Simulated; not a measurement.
# SnO2 (P4_2/mnm): Y_Sn, q = +1, part 2 of 2

One charge state (+1) of a substitutional impurity in SnO2 (P4_2/mnm), run in a cell of 72 host atoms with 1 Sn taken out and 1 Y put in.

Plane-wave PAW DFT, r2SCAN; relaxation and single points of a defect supercell at fixed charge in a uniform background.

So far: Set-up; Relaxing the atoms, r2SCAN.

**2. Relaxing the atoms, r2SCAN (continued)**

Level of this step: plane-wave PAW DFT, r2SCAN; relaxation of all atoms of a defect supercell at fixed charge in a uniform background; PAW set soft_1.

The steps of the relaxation:

| step | energy less that of the first step (eV) | largest force component (eV/Å) |
| --- | --- | --- |
| 1 | 0.0000 | 3.2399 |
| 2 | -2.5930 | 0.8526 |
| 3 | -2.8279 | 0.2582 |
| 4 | -2.8637 | 0.0342 |
| 5 | -2.8643 | 0.0356 |
| 6 | -2.8642 | 0.0238 |
| 7 | -2.8646 | 0.0075 |

Relaxation step 6 was tried and not accepted.

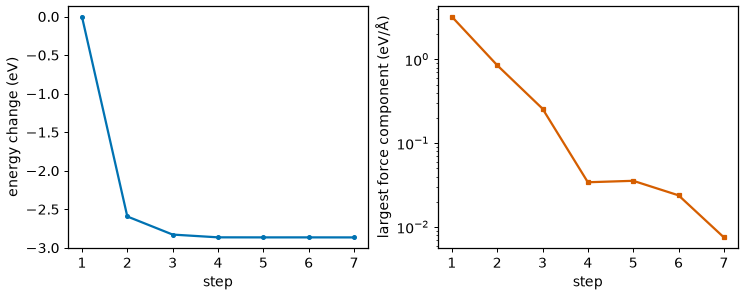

Energy and largest force along the relaxation.

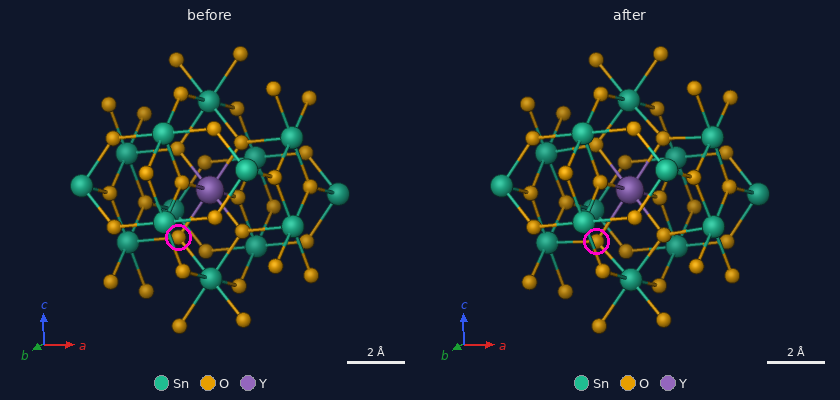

Before and after: the atoms that start within 5 Å of the centre. O28, which moves most, is ringed if it is among them.

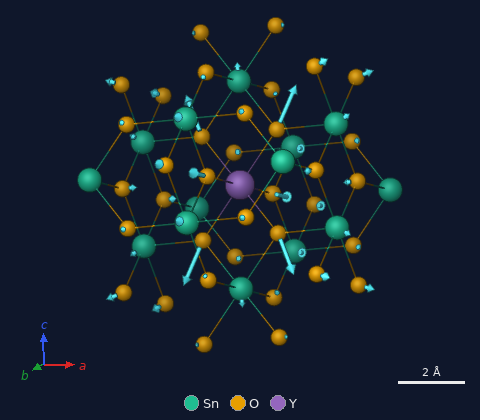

Displacements in the relaxation from the typed sites near the centre, exaggerated, the mean shift taken out; the longest in the cell stands for 0.16 Å.

The atoms that moved most (Å, from the sites as typed, ahead of the random displacement, the mean shift of all atoms taken out):

| atom | dx | dy | dz | length |
| --- | --- | --- | --- | --- |
| O28 | -0.058 | 0.035 | -0.146 | 0.161 |
| O34 | -0.036 | 0.057 | 0.145 | 0.160 |
| O51 | 0.057 | -0.035 | 0.145 | 0.160 |
| O45 | 0.036 | -0.057 | -0.144 | 0.159 |
| O18 | -0.083 | -0.084 | -0.002 | 0.119 |
| O71 | 0.084 | 0.084 | 0.001 | 0.118 |
| O17 | -0.037 | -0.036 | -0.001 | 0.052 |
| O72 | 0.037 | 0.036 | 0.002 | 0.052 |

The largest force component ends at 0.0075 eV/Å, within the tolerance of 0.02 eV/Å. The energy fell by 2.86 eV, counted from the randomly displaced start.

Neighbours of Y68 at the end:

| atom | distance (Å) |
| --- | --- |
| O18 | 2.177 |
| O71 | 2.177 |
| O34 | 2.218 |
| O28 | 2.219 |
| O45 | 2.221 |
| O51 | 2.221 |
| Sn56 | 3.234 |
| Sn62 | 3.234 |

**3. Single point on the relaxed structure**

Defect states can disperse in a cell of this size, so the energy is taken again at a 2×2×2 shifted mesh, on the relaxed structure. This run also reports how far each state near the gap is spread, and the spin density at the nuclei.

The sampling is now a 2×2×2 shifted mesh.

qp1_M2.point/input.yaml

```yaml
crystal:
  checkpoint: "../qp1_M2.relax.run"
  host: checkpoint
total_charge: 1
basis:
  ecutwfc: 500
  xc_grid: 2
hamiltonian:
  xc: r2scan
  pseudopotentials: { kind: paw, paw: { folder: soft_1 } }
kpoints:
  mp_grid: { grid: [2, 2, 2], shift: [0.5, 0.5, 0.5] }
magnetization:
  spin_polarized: true
  initial_magnetization: 2
  spin_locking: { lock_magnetization: hard }
scf:
  occupations: { method: fermi_dirac, width: 0.01 }
  max_iter: 80
output:
  forces: true
  eigenvalues: true
  charged_corrections:
    epsilon: [4.6, 4.6, 4.91]
    static_epsilon: [13.48, 13.48, 10.42]
    defect_position: [0.5, 0.5, 0.666667]
  eigenstates: { localisation: true }
  populations: true
  efg: {}
  band_densities: [{ bands: [v1, v1] }, { bands: [c1, c1] }]
  write_density: true
  write_potential: true
  volumetric_format: npy
checkpoint:
  read: "../qp1_M2.relax.run"
  write: "../qp1_M2.point.run"
  compress: false
  write_wavefunctions: false
  write_every: 100000
```

Run with:

```
$ dft run input.yaml --threads 4 --pin off --max-ram 15073MiB --backend cpu --events-out ev --progress --plain --runs-dir out
```

Numbers of over 12 decimals in the logs are rounded to 6 here.

What it wrote:

```text
[...]
crystal.checkpoint: the structure is that of <dir>, a `relax` run, at its step 7: its result, under r2scan at a charge of 1 e; 72 atoms read, 0 with a starting moment; crystal.structure_sha256 for this input is
Y, Sn: output.efg is read without spin–orbit coupling, which moves field gradients at and beside such atoms by some per cent and up to a factor of two; PAW files take it under magnetization.noncollinear and magnetization.spin_orbit
[...]
Crystal: 72 atoms, lattice volume = 869.415 Å³
Basis set: ecut = 500 eV, 22119 PW (Γ), exchange–correlation on 144×144×144 points (8 copies of the dense FFT grid, shifted against one another)
Bands: 383, of which v1, the nominal top of the filled ones, is band 310 counted from 1 (309 counted from 0)
Symmetry: 1 space group operations
[...]
k-points: 4 of 8 (time reversal used)
[...]
Stability of the state it starts from, as read at its close in the collinear treatment: not read, because the mixer in use, unlike msr1, does not test its closes by its own steps (another_mixer); its run was given moments
Starting moments: Σ|m| = 2 μB on 72 of 72 sites; this step starts from the density that it was given
[...]
SCF iter  13: F=-170062.655958 eV  HF=-170062.655958 eV  |F-HF|=3.20e-10  |Δ(HF+E_count)|=   7.57e-9  Δρ=8.14e-7 (↑5.85e-7 ↓8.14e-7)  dr2=1.16e-8  dr2_τ=1.90e-10  dr2_m=6.75e-10  M=2.000 μB ∫|m|=2.339 μB  ethr=4.53e-12  ⟨swp⟩=7.0  Hψ=15149  notcnv=0
SCF 1 converged in 13 iterations: F = -170062.655958 eV  dr2 = 1.16e-8
[...]
this state was not tested for a lower state beside it, because the mixer in use, unlike msr1, does not test its closes by its own steps (another_mixer; see scf.mixing.algorithm and scf.lower_state_search)
SCF converged after 13 iterations
Magnetization: 2.0000 μB (311.0000 up, 309.0000 down)
Absolute magnetization: 2.3398 μB (∫|ρ↑−ρ↓|, with the PAW one-centre terms)
[...]
Per-site moments (μB) at R_I (Å): [(-0.00118469, 0.847795), (-0.00067824, 0.845089), (0.033650, 0.847893), [... 69 left out ...]
Free energy (F): -170062.655958 eV
[...]
Internal energy: -170062.650951 eV  (E = F + TS)
E sigma→0 (E₀):  -170062.653455 eV
Entropy (-TS):   -0.005007 eV (-0.070 meV/atom)
Fermi energy:    8.599311 (↑ 10.287282, ↓ 8.537367) eV
[...]
--- Forces (eV/Å), atoms counted from 1 ---
  atom   1  Sn    -0.00276948     0.00074782     0.04758152
  atom   2  Sn    -0.00666753    -0.00471494     0.01356467
  [... 15 atoms left out ...]
  atom  18  O     -0.00622088    -0.00463455     0.02641529
  [... 9 atoms left out ...]
  atom  28  O      0.02125027     0.03974620     0.00745968
  [... 5 atoms left out ...]
  atom  34  O     -0.04062714    -0.01904453    -0.00472736
  [... 10 atoms left out ...]
  atom  45  O      0.03893046     0.02127343     0.00665108
  [... 5 atoms left out ...]
  atom  51  O     -0.02202147    -0.03868143    -0.00447913
  [... 2 atoms left out ...]
  atom  54  O     -0.00464885    -0.00513639    -0.00141767
  [... 1 atom left out ...]
  atom  56  Sn     0.03773747     0.03078351    -0.00702895
  [... 5 atoms left out ...]
  atom  62  Sn    -0.03551792    -0.03626881     0.00741866
  [... 5 atoms left out ...]
  atom  68  Y      0.00294248    -0.00293080    -0.00376750
  [... 2 atoms left out ...]
  atom  71  O      0.00615989     0.00653737    -0.02542350
  [... 1 atom left out ...]
  max |Σ_I F_I| component: 2.17e-3 eV/Å
--- PAW observables at the nuclei: V_zz in 10²¹ V/m², potentials from the cell's mean, atoms counted from 1 ---
  [... 34 lines on atoms farther from the defect left out ...]
  atom  18  O  V_zz =    +6.739890   η = 0.4098   by run symmetry: allowed
            electrostatic potential = -627.321098 V   contact ρ = 2155.835288 e/Å³   contact ρ_s (e/Å³): all electrons +0.059895, valence +0.185339
  [... 18 lines on atoms farther from the defect left out ...]
  atom  28  O  V_zz =    +7.085607   η = 0.4536   by run symmetry: allowed
[...]
atom  34  O  V_zz =    +7.148322   η = 0.4225   by run symmetry: allowed
[...]
atom  45  O  V_zz =    +7.064462   η = 0.4569   by run symmetry: allowed
[...]
atom  51  O  V_zz =    +7.029126   η = 0.4748   by run symmetry: allowed
[...]
atom  54  O  V_zz =    -9.231277   η = 0.1137   by run symmetry: allowed
[...]
atom  56  Sn V_zz =    +3.871220   η = 0.9846   by run symmetry: allowed
[...]
atom  62  Sn V_zz =    +3.869385   η = 0.9838   by run symmetry: allowed
[...]
atom  68  Y  V_zz =    +9.591158   η = 0.1021   by run symmetry: allowed
[...]
atom  71  O  V_zz =    +6.739313   η = 0.4093   by run symmetry: allowed
[...]
F Makov-Payne    = n/a  (the rows are of the electrons' constant alone; dft place-levels tells what screens the charge)
[...]
--- Band table (eV; the first three rows and the last of 8) ---
[...]
[... further k-points left out ...]
--- Löwdin populations: 72 sites ---
  site symbol       q [e]    m [muB]
     0     Sn     12.1308    -0.0068
     1     Sn     12.1251    -0.0038
  [... 15 atoms left out ...]
    17      O      6.7983     0.0807
  [... 9 atoms left out ...]
    27      O      6.7767     0.1613
  [... 5 atoms left out ...]
    33      O      6.7782     0.1571
  [... 10 atoms left out ...]
    44      O      6.7764     0.1624
  [... 5 atoms left out ...]
    50      O      6.7755     0.1646
  [... 2 atoms left out ...]
    53      O      6.8459     0.0287
  [... 1 atom left out ...]
    55     Sn     12.1164    -0.0131
  [... 5 atoms left out ...]
    61     Sn     12.1164    -0.0131
  [... 5 atoms left out ...]
    67      Y      9.7399    -0.0292
  [... 2 atoms left out ...]
    70      O      6.7983     0.0808
  [... 1 atom left out ...]
  spilling = 0.004914 (of n_electrons = 620.000000)
--- Band densities, each state counted as filled ---
  window                                       electrons  max residual (eV)  cut levels
  bands: [v1, v1]                    1.000000 + 1.000000             8.0e-8           0
  bands: [c1, c1]                    1.000000 + 1.000000             6.5e-5           0
```

The job ended after 9.5 min (4 threads of Arm Neoverse V1, shared host; peak memory 8.1 GiB; 37 min of CPU time).

Under r2SCAN at a 2×2×2 shifted mesh the largest force component on this structure is 0.05 eV/Å.

From eigenstates.tsv, first k-point; energies on the run's zero. The participation number counts the atoms that a state is spread over, of 72; bands count from 0.

| spin | band | energy (eV) | occupation | participation | largest share on | share |
| --- | --- | --- | --- | --- | --- | --- |
| down | 303 | 8.316 | 1.00 | 27.1 | O18 | 0.09 |
| down | 304 | 8.335 | 1.00 | 32.6 | O40 | 0.08 |
| down | 305 | 8.406 | 1.00 | 39.2 | O12 | 0.05 |
| down | 306 | 8.409 | 1.00 | 31.5 | O51 | 0.06 |
| down | 307 | 8.488 | 0.99 | 26.3 | O18 | 0.10 |
| down | 308 | 8.508 | 0.95 | 29.5 | O45 | 0.06 |
| down | 309 | 8.570 | 0.04 | 19.3 | O51 | 0.10 |
| down | 310 | 8.839 | 0.00 | 42.4 | O51 | 0.04 |
| down | 311 | 11.970 | 0.00 | 68.1 | Sn1 | 0.02 |
| down | 312 | 13.384 | 0.00 | 46.6 | Sn32 | 0.04 |
| down | 313 | 13.578 | 0.00 | 50.5 | Sn13 | 0.04 |
| up | 305 | 8.231 | 1.00 | 35.2 | O40 | 0.06 |
| up | 306 | 8.232 | 1.00 | 36.0 | O21 | 0.05 |
| up | 307 | 8.289 | 1.00 | 34.6 | O71 | 0.06 |
| up | 308 | 8.322 | 1.00 | 34.6 | O29 | 0.05 |
| up | 309 | 8.326 | 1.00 | 43.6 | O24 | 0.04 |
| up | 310 | 8.638 | 1.00 | 47.5 | O21 | 0.03 |
| up | 311 | 11.936 | 0.00 | 68.0 | Sn1 | 0.02 |
| up | 312 | 13.349 | 0.00 | 46.6 | Sn32 | 0.04 |
| up | 313 | 13.544 | 0.00 | 50.2 | Sn13 | 0.04 |
| up | 314 | 13.657 | 0.00 | 59.3 | Sn67 | 0.04 |
| up | 315 | 14.085 | 0.00 | 57.4 | Sn25 | 0.03 |

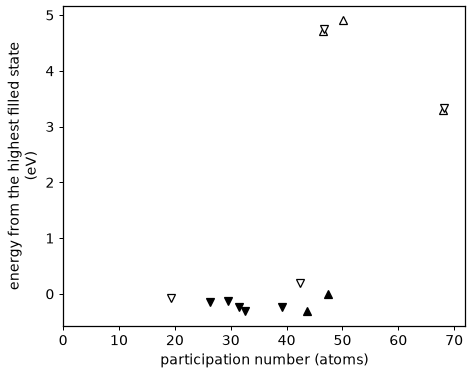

States next to the filling edge at the first k-point: energy against spread. Filled marks are occupied, open marks empty; triangles up and down are the spins.

Löwdin populations of the atoms near the centre, and their excess over far atoms of the same element, which can also hold differences between inequivalent host sites (the log counts sites from 0):

| atom | distance from the centre (Å) | electrons | excess |
| --- | --- | --- | --- |
| Y68 | 0.01 | 9.740 | - |
| O71 | 2.17 | 6.798 | -0.050 |
| O18 | 2.18 | 6.798 | -0.050 |
| O51 | 2.21 | 6.775 | -0.073 |
| O34 | 2.21 | 6.778 | -0.070 |
| O45 | 2.22 | 6.776 | -0.072 |
| O28 | 2.23 | 6.777 | -0.071 |
| Sn56 | 3.22 | 12.116 | -0.012 |

The largest moments in the atoms' spheres: O51 0.14, O45 0.14, O28 0.14, O34 0.13, O12 0.07, O59 0.07 μB.

Isotropic hyperfine couplings from the contact spin densities (Fermi contact term with core polarisation, no dipolar part), the largest:

| atom | isotope | distance from the centre (Å) | contact spin density (e/Å³) | A (MHz) |
| --- | --- | --- | --- | --- |
| Sn62 | 119Sn | 3.24 | -0.590 | 73.2 |
| Sn56 | 119Sn | 3.22 | -0.587 | 72.9 |
| Sn49 | 119Sn | 3.75 | -0.431 | 53.5 |
| Sn43 | 119Sn | 3.76 | -0.427 | 53.1 |
| Sn25 | 119Sn | 3.76 | -0.425 | 52.8 |
| Sn31 | 119Sn | 3.75 | -0.420 | 52.1 |
| Sn1 | 119Sn | 5.85 | -0.394 | 49.0 |
| Sn55 | 119Sn | 5.86 | -0.393 | 48.9 |
| Sn7 | 119Sn | 3.78 | -0.347 | 43.0 |
| Sn67 | 119Sn | 3.76 | -0.346 | 43.0 |

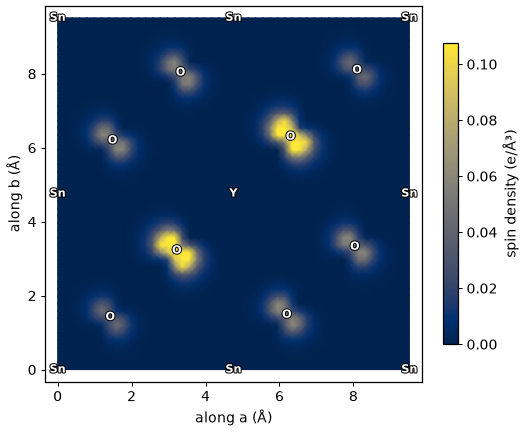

Spin density in the ab plane at fractional z = 0.667, through the centre, with atoms of Sn and O and Y within 0.45 Å of it.

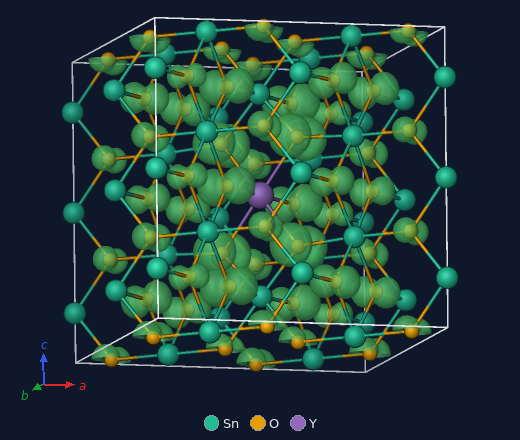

Surface of spin density = 0.011 e/Å³, which holds about 70 % of the integral of its size.

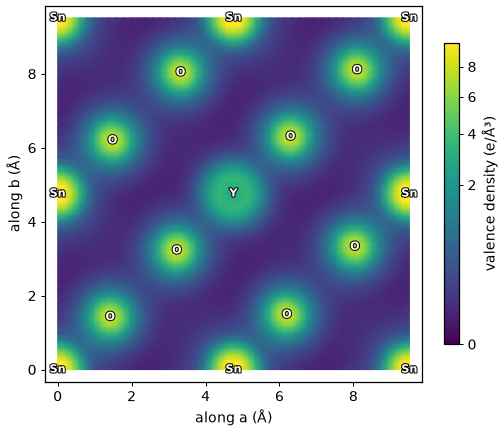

Valence density in the ab plane at fractional z = 0.667, through the centre, with atoms of Sn and O and Y within 0.45 Å of it. It is the smooth field of the valence electrons, not physical close to the nuclei. The colour scale is stretched toward low values.

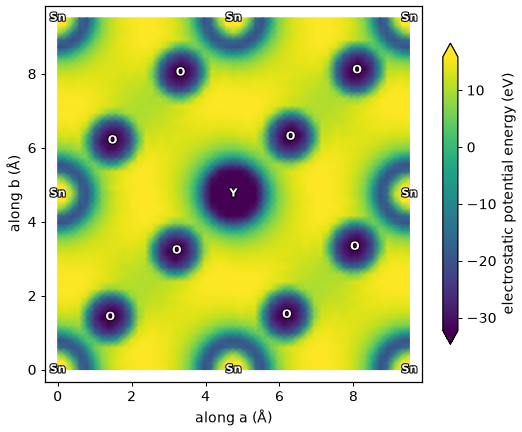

Electrostatic potential energy in the ab plane at fractional z = 0.667, through the centre, with atoms of Sn and O and Y within 0.45 Å of it. With pseudopotentials it is smooth inside the atoms' cores, unlike the true potential.

From the caveats of place-levels on the r2SCAN run of this state at a 2×2×2 shifted mesh, each cut to its opening words:

- charge +1 (2 μB): it parts from the run at its places by a charge that spreads by about 4.5 Å along one vector (1.7 Å or more is wide), by its potential at epsilon [4.6, 4.6, [...]
- charge +1 (2 μB): its moments are held at its close (magnetization.spin_locking), by a field of 0.050 eV a Bohr magneton, and its energy and levels are of the state that this [...]
- charge +1 (2 μB): flagged: stability check not made

**4. What came out**

```yaml
charge: +1
total_moment: 2.00 μB, locked in the input
energy_over_the_lowest_state_of_this_charge_uncorrected: 0.16 eV
energy_gained_in_the_first_finished_relaxation_of_this_state_as_set_up: 2.86 eV, from the randomly displaced start
largest_displacement_from_the_ideal_sites: 0.16 Å
neighbours_of_y68: O 2.18, O 2.18, O 2.22, O 2.22, O 2.22, O 2.22 Å
move_of_y68_off_its_site: 0.00 Å
states_at_the_filling_edge: filled in part
largest_moment_in_an_atom_s_sphere: 0.14 μB on O51; 3 others come within a tenth of that
```

In words: At charge +1 the cell relaxes by 2.86 eV from its start (a figure that depends in part on that start) in its first finished relaxation; after the last one (r2SCAN) atoms stand up to 0.16 Å from the ideal sites. place-levels (r2SCAN) holds charge +1 at 0 μB (lowest) and 2 μB (0.20 eV over the lowest), and puts (+1/0) at 0.00 eV (with band filling) above the valence top, with a gap of 1.80 eV. Another run of this charge, with another spin or start, lies 0.16 eV lower under r2SCAN at a 2×2×2 shifted mesh, a margin that sampling or further relaxation can turn. The energy fell by 2.865 eV from the randomly displaced start; against the sites as typed, O28 ends farthest off, by 0.16 Å, once the mean shift is taken out. Under r2SCAN at a 2×2×2 shifted mesh, some levels at the filling edge are filled in part, under a smearing of 0.01 eV. Under r2SCAN the spin or a carrier reads as spread out; as far as it is, those hyperfine couplings shrink as the cell grows and aren't those of a centre alone. What this leaves open: r2SCAN makes the gap too small and tends to spread out bound carriers; spin–orbit coupling, which can matter with heavy atoms, is left out.

[Logs are printed without paths, hosts, clocks, repeated set-up lines and the standing remarks that a program may print on its own settings, such as how far it seeks lower states.]

[Hosts, paths, dates, database ids (printed as entryN), source tags and the programs' standing remarks are cut or masked in the printed files.]

[A defect's name tells the site on which it was built; relaxed atoms can leave that site.]

[For some hosts the program warned that the k-mesh of the response run may be too coarse for force constants and the static dielectric constant; such warnings are not shown here.]
